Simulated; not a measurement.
**Bands, cutoff and cost in G0W0 for ZnGeN2 (Pna2_1)**

Wanted: a G0W0 gap for ZnGeN2 (Pna2_1) that is converged in bands and cutoff, or an estimate of the limit.

Calculated with an electronic-structure code; G0W0 on LDA, plane waves, PAW; PAW set soft_1.

## 1. Set-up

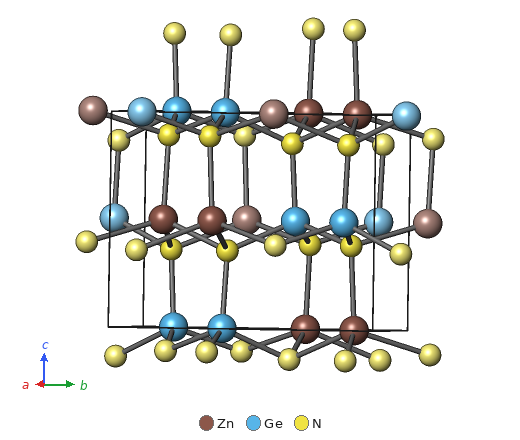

The cell as given, slightly off an axis (zinc brown, germanium blue, nitrogen yellow). Some periodic images of atoms are drawn too.

Structure file:

```xyz
16
Lattice="5.4540 0.0000 0.0000 0.0000 6.4410 0.0000 0.0000 0.0000 5.1940" Properties=species:S:1:pos:R:3 pbc="T T T"
Zn    0.4600    4.0248   -0.0027
Zn    4.9940    2.4162    2.5943
Zn    2.2670    0.8043    2.5943
Zn    3.1870    5.6367   -0.0027
Ge    0.4205    0.8079   -0.0011
Ge    5.0335    5.6331    2.5959
Ge    2.3065    4.0284    2.5959
Ge    3.1475    2.4126   -0.0011
N     0.3640    0.7147    1.8685
N     5.0900    5.7263    4.4655
N     2.3630    3.9352    4.4655
N     3.0910    2.5058    1.8685
N     0.5278    4.1182    2.0309
N     4.9262    2.3228    4.6279
N     2.1992    0.8977    4.6279
N     3.2548    5.5433    2.0309
```

Geometry: measured cell, ions relaxed with LDA. The runs that relaxed it are not among those shown.

## 2. 164 empty bands, screening to 54 eV

G0W0 replaces the xc potential by the self-energy, built once from these orbitals. Only a window of levels is corrected, while the sums run over the empty bands that the input names. This step takes PAW set soft_1 files.

Contents of input.yaml:

```yaml
crystal:
  lattice:
    - [5.454, 0.0, 0.0]
    - [0.0, 6.441, 0.0]
    - [0.0, 0.0, 5.194]
  atoms:
    - { symbol: Zn, position: [0.0843486068, 0.6248769667, -0.0005275035] }
    - { symbol: Zn, position: [0.9156513932, 0.3751230333, 0.4994724965] }
    - { symbol: Zn, position: [0.4156513932, 0.1248769667, 0.4994724965] }
    - { symbol: Zn, position: [0.5843486068, 0.8751230333, -0.0005275035] }
    - { symbol: Ge, position: [0.0770975227, 0.1254331051, -0.0002109322] }
    - { symbol: Ge, position: [0.9229024773, 0.8745668949, 0.4997890678] }
    - { symbol: Ge, position: [0.4229024773, 0.6254331051, 0.4997890678] }
    - { symbol: Ge, position: [0.5770975227, 0.3745668949, -0.0002109322] }
    - { symbol: "N", position: [0.0667369332, 0.1109544762, 0.3597355491] }
    - { symbol: "N", position: [0.9332630668, 0.8890455238, 0.8597355491] }
    - { symbol: "N", position: [0.4332630668, 0.6109544762, 0.8597355491] }
    - { symbol: "N", position: [0.5667369332, 0.3890455238, 0.3597355491] }
    - { symbol: "N", position: [0.0967660613, 0.6393794508, 0.3910028866] }
    - { symbol: "N", position: [0.9032339387, 0.3606205492, 0.8910028866] }
    - { symbol: "N", position: [0.4032339387, 0.1393794508, 0.8910028866] }
    - { symbol: "N", position: [0.5967660613, 0.8606205492, 0.3910028866] }
kpoints:
  mp_grid: { grid: [4, 2, 4] }
hamiltonian:
  xc: lda
  pseudopotentials: { kind: paw, paw: { folder: soft_1 }, xc_functional: pbe }
scf:
  occupations: { method: fixed }
gw:
  n_empty_bands: 164
  ecut_chi: 54
  qp_bands: [v4, c4]
  qp_kpoints: band_edges
  screening: { model: contour_deformation }
```

Command:

```bash
$ dft run input.yaml --threads 3 --pin off --max-ram 92160MiB --backend cuda --events-out ev --progress --plain --runs-dir out --devices 1 --max-vram 13GiB
```

Numbers of over 12 decimals in the logs are rounded to 6 here.

The log of the run:

```text
GPUs: using 1 of 1 available (devices: 1).
Engine: dft, x86_64-unknown-linux-gnu
Pseudopotentials: kind: paw
Pseudopotential: Zn, paw, valence charge 12, recommended cutoff 420 eV (normal), soft_1/Zn.paw
Pseudopotential: Ge, paw, valence charge 14, recommended cutoff 420 eV (normal), soft_1/Ge.paw
Pseudopotential: N, paw, valence charge 5, recommended cutoff 420 eV (normal), soft_1/N.paw
Functional definition: SPW92
  exchange = slater_x
  correlation = pw_c
device memory: the entry about to start is reckoned to put 4.4 GiB on a device that reports 35.1 GiB free (of which the cap on the GPU budget leaves the run 13.0 GiB)
GPU FFT provider: cuFFT
GPU libraries: cuBLAS 13.8.2, cuFFT 12.4.0, cuSOLVER 12.3.4
Crystal: 16 atoms, lattice volume = 182.461 Å³
Basis set: ecut = 420 eV, 3603 PW (Γ)
Bands: 88, of which v1, the nominal top of the filled ones, is band 72 counted from 1 (71 counted from 0)
Symmetry: 4 space group operations
Space group: Pna21 (ITA 33), of the structure as read, at distance tolerance 5.7e-5 Å
k-points: 18 of 32 (time reversal used)
Non-local potential: Zn, projectors of the file, l = 0: 2, l = 1: 2, l = 2: 3, l = 3: 1
Non-local potential: Ge, projectors of the file, l = 0: 2, l = 1: 2, l = 2: 3, l = 3: 1
Non-local potential: N, projectors of the file, l = 0: 2, l = 1: 2, l = 2: 1
PAW form: soft (Blöchl's): semilocal exchange-correlation on the pseudo side does not see the compensation charge
PAW frozen core: Zn, regenerated for the run's functional, and the local potential with it (the file was generated under x = pbe(κ = 0.804, μ = 0.219515), c = pbe(β = 0.066725))
PAW frozen core: Ge, regenerated for the run's functional, and the local potential with it (the file was generated under x = pbe(κ = 0.804, μ = 0.219515), c = pbe(β = 0.066725))
PAW frozen core: N, regenerated for the run's functional, and the local potential with it (the file was generated under x = pbe(κ = 0.804, μ = 0.219515), c = pbe(β = 0.066725))
PAW one-centre angular grid: Zn, 590 points (default); XC on 64 Gauss nodes
PAW one-centre angular grid: Ge, 590 points (default); XC on 64 Gauss nodes
PAW one-centre angular grid: N, 110 points (default); XC on 64 Gauss nodes
Initial density: superposition of atomic densities (chi_scale 0.1, normalization cell, long waves kept (reshape's long-wave potential 0.03 eV rms))
Initial wavefunctions: pseudopotential atomic-orbital guess
GPU buffer pool allocated for 64800 grid points (all kernels)
GPU transforms: local potential and band sums: pruned to the plane-wave sphere, on 40×45×36
Functional: x = slater, c = lda
SCF iter   1: F=—  HF=-32848.884556 eV  |F-HF|=—  |Δ(HF+E_count)|=         —  Δρ=9.73e-2  dr2=1.65e1  ethr=3.10e-3  ⟨swp⟩=4.5  Hψ=5519  notcnv=0  defer=228
preconditioner: auto → Resta (q_TF=auto, 2.623 Å⁻¹)  ε∞=4.6  [insulator: Δε(μ)=2.630 eV  Ē_g=17.503 eV  n_scr=60 (ndim 8)  ℏωp=33.0 eV  f_vac=0.000  ε∞_Penn≈4.6]
SCF iter   2: F=—  HF=-32844.444825 eV  |F-HF|=—  |Δ(HF+E_count)|=    4.44e0  Δρ=3.59e-2  dr2=1.41e0  ethr=3.10e-3  ⟨swp⟩=2.6  Hψ=2890  notcnv=0  defer=232
SCF iter   3: F=—  HF=-32844.073112 eV  |F-HF|=—  |Δ(HF+E_count)|=   3.72e-1  Δρ=1.82e-2  dr2=4.30e-1  ethr=9.79e-4  ⟨swp⟩=2.0  Hψ=2486  notcnv=0  defer=246
SCF iter   4: F=—  HF=-32844.006113 eV  |F-HF|=—  |Δ(HF+E_count)|=   6.70e-2  Δρ=1.07e-2  dr2=1.10e-1  ethr=2.98e-4  ⟨swp⟩=2.0  Hψ=2206  notcnv=0  defer=246
SCF iter   5: F=—  HF=-32843.973485 eV  |F-HF|=—  |Δ(HF+E_count)|=   3.26e-2  Δρ=2.42e-3  dr2=7.18e-3  ethr=7.64e-5  ⟨swp⟩=2.0  Hψ=2622  notcnv=0  defer=244
SCF iter   6: F=—  HF=-32843.974325 eV  |F-HF|=—  |Δ(HF+E_count)|=   8.41e-4  Δρ=7.61e-4  dr2=6.09e-4  ethr=4.99e-6  ⟨swp⟩=2.0  Hψ=2756  notcnv=0  defer=250
SCF iter   7: F=—  HF=-32843.973664 eV  |F-HF|=—  |Δ(HF+E_count)|=   6.61e-4  Δρ=2.77e-4  dr2=8.53e-5  ethr=4.23e-7  ⟨swp⟩=2.0  Hψ=2738  notcnv=0  defer=250
SCF iter   8: F=—  HF=-32843.973730 eV  |F-HF|=—  |Δ(HF+E_count)|=   6.63e-5  Δρ=7.68e-5  dr2=8.09e-6  ethr=5.92e-8  ⟨swp⟩=2.0  Hψ=2552  notcnv=0  defer=162
SCF iter   9: F=—  HF=-32843.973731 eV  |F-HF|=—  |Δ(HF+E_count)|=   2.45e-7  Δρ=2.21e-5  dr2=4.93e-7  ethr=5.62e-9  ⟨swp⟩=2.0  Hψ=2172  notcnv=0  defer=162
SCF iter  10: F=—  HF=-32843.973731 eV  |F-HF|=—  |Δ(HF+E_count)|=   1.80e-7  Δρ=1.09e-5  dr2=2.26e-7  ethr=6.94e-11  ⟨swp⟩=11.3  Hψ=6527  notcnv=0
SCF iter  11: F=-32843.973731 eV  HF=-32843.973731 eV  |F-HF|=7.39e-9  |Δ(HF+E_count)|=   4.31e-8  Δρ=2.98e-6  dr2=1.54e-8  ethr=6.94e-11  ⟨swp⟩=1.0  Hψ=3968  notcnv=0
SCF 1 converged in 11 iterations: F = -32843.973731 eV  dr2 = 1.54e-8
  greatest PAW one-centre occupation: 0.999 electrons in one spin orbital (limit 2), on the Ge atom at site 6 (counted from 0), in its partial waves of l = 2
device memory: the entry about to start is reckoned to put 5.4 GiB (of the 5.6 GiB reckoned in all, the device holds 0.1 GiB already) on a device that reports 34.7 GiB free (of which the cap on the GPU budget leaves the run 12.9 GiB)
NSCF: frozen V_eff on 18 k-points
the band table was solved once the SCF had ended and its energy, with any forces and stress, was formed, with the checks that follow a solve (5821 applications of the Hamiltonian). They found nothing against the state; the energy, forces and stress were not computed again (output.eigenvalues in the input reference)
device memory: the entry about to start is reckoned to put 4.9 GiB on a device that reports 35.7 GiB free (of which the cap on the GPU budget leaves the run 13.0 GiB)
NSCF: frozen V_eff on 18 k-points
G₀W₀ screening: q 1/18
[... further progress lines ...]
SCF converged after 11 iterations
Free energy (F): -32843.973731 eV
Harris-Foulkes:  -32843.973731 eV  (|F-HF|=7.39e-9)
Internal energy: -32843.973731 eV  (E = F + TS)
E sigma→0 (E₀):  -32843.973731 eV
Fermi energy:    9.339304 eV
--- Per-component energies (eV) ---
  E_band       = -219.890214
  E_kinetic    = 1990.674333
  E_local      = -16624.795808  (includes V_loc(G=0)·N_el)
  E_nonlocal   = 4491.725488
  E_hartree    = 7035.381020
  E_xc         = -1062.695765
  E_vxc        = -1063.685611  (∫ρ·V_xc dr)
  E_paw        = -16015.526482  (= ΣΔE_a)
  E_vpaw       = -3084.577311  (= ΣTr[D̂ρ^β])
  E_aug_tail   = 0.005721  (compensation charges beyond the density's cutoff)
  E_ewald      = -12673.244471
  E_core_change = 14.502232  (= ΣΔE_core)
  E_smearing   = -0.000000  (= −TS)
  E_closure    = -0.000000  (closes the sum)
  Σ components = -32843.973731   (vs F -32843.973731, Δ=0.00e0)
--- Band table (eV; the first three rows and the last of 18) ---
  k-point 0: bands = [... 68 lower, 8.8146, 9.2447, 9.2720, 9.3393, 11.1758, 13.4392, 14.2077, 14.4799, ... 12 higher]
  k-point 1: bands = [... 68 lower, 8.7950, 8.8283, 9.1281, 9.2155, 12.2898, 13.3627, 13.4615, 14.1906, ... 12 higher]
  k-point 2: bands = [... 68 lower, 8.8894, 8.8894, 8.9661, 8.9661, 13.2571, 13.2571, 13.5637, 13.5637, ... 12 higher]
  k-point 17: bands = [... 68 lower, 8.3403, 8.3403, 8.4996, 8.4996, 14.0953, 14.0953, 14.3628, 14.3628, ... 12 higher]
--- G₀W₀: contour deformation, 6 samples at zero and on the imaginary axis and 1 off it, 32 q-points, 164 empty bands' worth ---
  eigenvalues of the whole cell's RPA ε∞ on this k-mesh (on a slab, of 1 + 4πα/V) = 6.3625, 6.4236, 6.8047; static W/v taken at q = 0 is 0.151113
  gw.qp_kpoints: band_edges: 13 of 18 stored k-points solved, in 1 pass; an edge of the gap read off the rows below is read off those points alone
    valence top: of the k-points left out ik 8 came nearest to being solved in a further pass, in band 72 (counted from 1, as in the quasiparticle table): it holds the edge there only if its correction is more favourable than any solved in that band by at least 0.577 eV; those differ by 0.195 eV
    conduction bottom: of the k-points left out ik 4 came nearest to being solved in a further pass, in band 73 (counted from 1, as in the quasiparticle table): it holds the edge there only if its correction is more favourable than any solved in that band by at least 2.282 eV; those differ by 0.468 eV
    ik  band        ε_KS         Σx   Σc(E_QP)       V_xc       Z   E_QP_lin       E_QP  E_QP is
     0    69      8.8146   -26.1946     4.1712   -21.7181  0.7696     8.5079     8.5092  root
     0    70      9.2447   -25.6949     3.7044   -21.9258  0.7750     9.1799     9.1799  root
     0    71      9.2720   -25.9817     3.8346   -22.0459  0.7741     9.1706     9.1708  root
     0    72      9.3393   -25.8968     3.7225   -22.0964  0.7752     9.2613     9.2614  root
     0    73     11.1758   -11.8588    -3.4787   -16.4303  0.8084    12.2851    12.2687  root
     0    74     13.4392   -11.0113    -4.1370   -16.6039  0.8064    14.9391    14.8947  root
     0    75     14.2077    -9.5533    -4.1394   -14.8294  0.8113    15.3667    15.3443  root
     0    76     14.4799   -11.1969    -4.3970   -17.1390  0.7942    16.0871    16.0249  root
     1    69      8.7950   -25.8903     4.0712   -21.5574  0.7706     8.5325     8.5335  root
     1    70      8.8283   -25.6804     4.1093   -21.3538  0.7696     8.6103     8.6110  root
     1    71      9.1281   -25.9397     3.8910   -21.9219  0.7733     9.0011     9.0014  root
     1    72      9.2155   -25.7956     3.7844   -21.9064  0.7744     9.1106     9.1107  root
     1    73     12.2898   -12.4171    -3.4332   -17.0930  0.7991    13.5574    13.5325  root
     1    74     13.3627   -10.3218    -3.9542   -15.4343  0.8110    14.5430    14.5209  root
     1    75     13.4615   -11.1089    -4.1283   -16.7024  0.8039    14.9727    14.9267  root
     1    76     14.1906    -9.7883    -4.0969   -15.0489  0.8082    15.3786    15.3543  root
     2    69      8.8894   -25.6805     4.0306   -21.4499  0.7708     8.6889     8.6895  root
     2    70      8.8894   -25.6805     4.0306   -21.4499  0.7708     8.6889     8.6895  root
     2    71      8.9661   -25.7322     3.9182   -21.6410  0.7725     8.7926     8.7931  root
     2    72      8.9661   -25.7322     3.9182   -21.6410  0.7725     8.7926     8.7931  root
     2    73     13.2571   -11.2969    -4.0301   -16.7396  0.7995    14.7105    14.6697  root
     2    74     13.2571   -11.2969    -4.0301   -16.7396  0.7995    14.7105    14.6697  root
     2    75     13.5637   -10.0677    -3.9715   -15.1866  0.8101    14.7330    14.7110  root
     2    76     13.5637   -10.0677    -3.9715   -15.1866  0.8101    14.7330    14.7110  root
[...]
16    69      8.3965   -25.1164     4.0911   -20.7523  0.7679     8.1225     8.1236  root
    16    70      8.5366   -25.4656     4.0617   -21.1498  0.7696     8.2816     8.2826  root
    16    71      8.6474   -25.5042     4.0629   -21.2014  0.7692     8.4067     8.4075  root
    16    72      8.8583   -25.4893     4.0575   -21.2013  0.7698     8.6271     8.6279  root
    16    73     13.8611   -10.8991    -4.1569   -16.4405  0.7995    15.2857    15.2456  root
    16    74     13.9297   -10.8918    -4.1552   -16.4329  0.7992    15.3554    15.3156  root
    16    75     13.9890   -10.7145    -4.0555   -16.1371  0.8015    15.3935    15.3560  root
    16    76     14.2472   -10.4057    -4.1485   -15.8998  0.7991    15.6294    15.5928  root
```

It took 24 s on 1 × NVIDIA H100 80GB HBM3 (shared by 6 runs) with 3 threads of AMD EPYC 7R13 (Zen 3), shared host; peak memory 1.5 GiB; 34 s of CPU time.

In the SCF lines HF is the Harris–Foulkes energy and dr2 the Hartree energy of the density residual, in eV; the loop may stop once dr2 is under the threshold and the program's other checks hold. Hψ counts applications of the Hamiltonian.

Numbers from this step:

| Property | Result |
| --- | --- |
| bands summed | 236 |
| RPA ε∞ on this mesh (eigenvalues) | 6.362, 6.424, 6.805 |
| plane waves in the screening matrix | 155 |
| q-points in the mesh | 32 |
| G0W0 gap on the mesh | 3.007 eV |
| k of the valence top | 0, 0, 0 |
| k of the conduction bottom | 0, 0, 0 |
| starting gap on the mesh | 1.837 eV |
| Z at the valence top | 0.7752 |
| Z at the conduction bottom | 0.8084 |
| least direct G0W0 gap on the computed points | 3.007 eV |

The gap on the mesh goes from 1.84 eV to 3.01 eV, a correction of +1.17 eV. Between the two edge states, bare exchange in place of the xc potential would open the gap by 8.37 eV, and correlation takes back 7.20 eV.

## 3. 465 empty bands, screening to 108 eV

Another rung: the empty bands reach about as high as the screening cutoff, so the two stay in balance.

Changes to input.yaml since step 2:

```diff
@@ -30,4 +30,4 @@
 gw:
-  n_empty_bands: 164
-  ecut_chi: 54
+  n_empty_bands: 465
+  ecut_chi: 108
   qp_bands: [v4, c4]
```

The log of the run:

```text
GPUs: using 1 of 1 available (devices: 1).
[...]
GPU FFT provider: cuFFT
GPU libraries: cuBLAS 13.8.2, cuFFT 12.4.0, cuSOLVER 12.3.4
Crystal: 16 atoms, lattice volume = 182.461 Å³
Basis set: ecut = 420 eV, 3603 PW (Γ)
Bands: 88, of which v1, the nominal top of the filled ones, is band 72 counted from 1 (71 counted from 0)
Symmetry: 4 space group operations
[...]
k-points: 18 of 32 (time reversal used)
[...]
GPU buffer pool allocated for 64800 grid points (all kernels)
[...]
SCF iter   1: F=—  HF=-32848.884556 eV  |F-HF|=—  |Δ(HF+E_count)|=         —  Δρ=9.73e-2  dr2=1.65e1  ethr=3.10e-3  ⟨swp⟩=4.5  Hψ=5519  notcnv=0  defer=228
[...]
SCF iter  11: F=-32843.973731 eV  HF=-32843.973731 eV  |F-HF|=7.39e-9  |Δ(HF+E_count)|=   4.31e-8  Δρ=2.98e-6  dr2=1.54e-8  ethr=6.94e-11  ⟨swp⟩=1.0  Hψ=3968  notcnv=0
SCF 1 converged in 11 iterations: F = -32843.973731 eV  dr2 = 1.54e-8
[...]
NSCF: frozen V_eff on 18 k-points
[...]
G₀W₀ screening: q 1/18
[... further progress lines ...]
SCF converged after 11 iterations
Free energy (F): -32843.973731 eV
[...]
Internal energy: -32843.973731 eV  (E = F + TS)
E sigma→0 (E₀):  -32843.973731 eV
Fermi energy:    9.339304 eV
[...]
--- Band table (eV; the first three rows and the last of 18) ---
  k-point 0: bands = [... 68 lower, 8.8146, 9.2447, 9.2720, 9.3393, 11.1758, 13.4392, 14.2077, 14.4799, ... 12 higher]
  k-point 1: bands = [... 68 lower, 8.7950, 8.8283, 9.1281, 9.2155, 12.2898, 13.3627, 13.4615, 14.1906, ... 12 higher]
  k-point 2: bands = [... 68 lower, 8.8894, 8.8894, 8.9661, 8.9661, 13.2571, 13.2571, 13.5637, 13.5637, ... 12 higher]
  k-point 17: bands = [... 68 lower, 8.3403, 8.3403, 8.4996, 8.4996, 14.0953, 14.0953, 14.3628, 14.3628, ... 12 higher]
[...]
bands read: the sum over 537 bands ends inside a degenerate multiplet in 12 slots, whose members it reads at an even weight; the widest, k=14: bands 537 to 540 (counted from 1) at 1/4 each
[...]
0    69      8.8146   -26.1946     3.9535   -21.7181  0.7636     8.2875     8.2916  root
     0    70      9.2447   -25.6949     3.4037   -21.9258  0.7686     8.8775     8.8792  root
     0    71      9.2720   -25.9817     3.5435   -22.0459  0.7678     8.8775     8.8796  root
     0    72      9.3393   -25.8968     3.4292   -22.0964  0.7686     8.9663     8.9681  root
     0    73     11.1758   -11.8588    -3.7112   -16.4303  0.8014    12.0448    12.0362  root
     0    74     13.4392   -11.0113    -4.4868   -16.6039  0.8022    14.5641    14.5450  root
     0    75     14.2077    -9.5533    -4.4064   -14.8294  0.8098    15.0887    15.0773  root
     0    76     14.4799   -11.1969    -4.7727   -17.1390  0.7893    15.6746    15.6492  root
[...]
16    73     13.8611   -10.8991    -4.4947   -16.4405  0.7949    14.9256    14.9078  root
    16    74     13.9297   -10.8918    -4.4952   -16.4329  0.7947    14.9938    14.9756  root
    16    75     13.9890   -10.7145    -4.4052   -16.1371  0.7977    15.0229    15.0062  root
    16    76     14.2472   -10.4057    -4.4904   -15.8998  0.7952    15.2676    15.2509  root
```

Elapsed: 42 s, on 1 × NVIDIA H100 80GB HBM3 (shared by 6 runs) with 3 threads; peak memory 2.4 GiB.

Numbers from this step:

```yaml
bands_summed: 537
rpa_eps_infinity_on_this_mesh_eigenvalues: 6.230, 6.303, 6.656
plane_waves_in_the_screening_matrix: 463
q_points_in_the_mesh: 32
g0w0_gap_on_the_mesh: 3.068 eV
k_of_the_valence_top: 0, 0, 0
k_of_the_conduction_bottom: 0, 0, 0
starting_gap_on_the_mesh: 1.837 eV
z_at_the_valence_top: 0.7686
z_at_the_conduction_bottom: 0.8014
least_direct_g0w0_gap_on_the_computed_points: 3.068 eV
```

Against the run with 4×2×4 mesh, 164 empty bands, screening to 54 eV, PAW set soft_1 files, the gap moves by +0.06 eV.

## 4. 1000 empty bands, screening to 180 eV

Changes to input.yaml since step 3:

```diff
@@ -30,4 +30,4 @@
 gw:
-  n_empty_bands: 465
-  ecut_chi: 108
+  n_empty_bands: 1000
+  ecut_chi: 180.0
   qp_bands: [v4, c4]
```

The log of the run:

```text
GPUs: using 1 of 1 available (devices: 1).
[...]
GPU FFT provider: cuFFT
GPU libraries: cuBLAS 13.8.2, cuFFT 12.4.0, cuSOLVER 12.3.4
Crystal: 16 atoms, lattice volume = 182.461 Å³
Basis set: ecut = 420 eV, 3603 PW (Γ)
Bands: 88, of which v1, the nominal top of the filled ones, is band 72 counted from 1 (71 counted from 0)
Symmetry: 4 space group operations
[...]
k-points: 18 of 32 (time reversal used)
[...]
0    76     14.4799   -11.1969    -5.0199   -17.1390  0.7875    15.4162    15.4020  root
[...]
16    73     13.8611   -10.8991    -4.7251   -16.4405  0.7931    14.6871    14.6773  root
    16    74     13.9297   -10.8918    -4.7273   -16.4329  0.7929    14.7532    14.7435  root
    16    75     13.9890   -10.7145    -4.6215   -16.1371  0.7962    14.7992    14.7900  root
    16    76     14.2472   -10.4057    -4.6925   -15.8998  0.7936    15.0584    15.0488  root
[key lines of the parts left out:]
SCF converged after 11 iterations
Free energy (F): -32843.973731 eV
Fermi energy:    9.339304 eV
```

Elapsed: 3.5 min, on 1 × NVIDIA H100 80GB HBM3 (shared by 6 runs) with 3 threads; peak memory 5.1 GiB; 6.2 min of CPU time.

Numbers from this step:

```yaml
bands_summed: 1072
rpa_eps_infinity_on_this_mesh_eigenvalues: 6.201, 6.266, 6.621
plane_waves_in_the_screening_matrix: 979
g0w0_gap_on_the_mesh: 3.056 eV
k_of_the_valence_top: 0, 0, 0
k_of_the_conduction_bottom: 0, 0, 0
starting_gap_on_the_mesh: 1.837 eV
least_direct_g0w0_gap_on_the_computed_points: 3.056 eV
```

Against the run with 4×2×4 mesh, 465 empty bands, screening to 108 eV, PAW set soft_1 files, the gap moves by −0.012 eV.

(Continued in part 2 of 2.)

[Paths, hosts, dates, memory and timing lines, banners, echoed tables and standing remarks are left out of the program output.]

[Logs are printed without paths, hosts, clocks, repeated set-up lines and the standing remarks that a program may print on its own settings, such as how far it seeks lower states.]

[Runs of the session that timed out or met a known fault of the program may be left out.]

[Cells called generated may have been cut or substituted from an entry of the Crystallography Open Database or the Materials Project.]

[Hosts, paths, dates, database ids (printed as entryN), source tags and the programs' standing remarks are cut or masked in the printed files.]
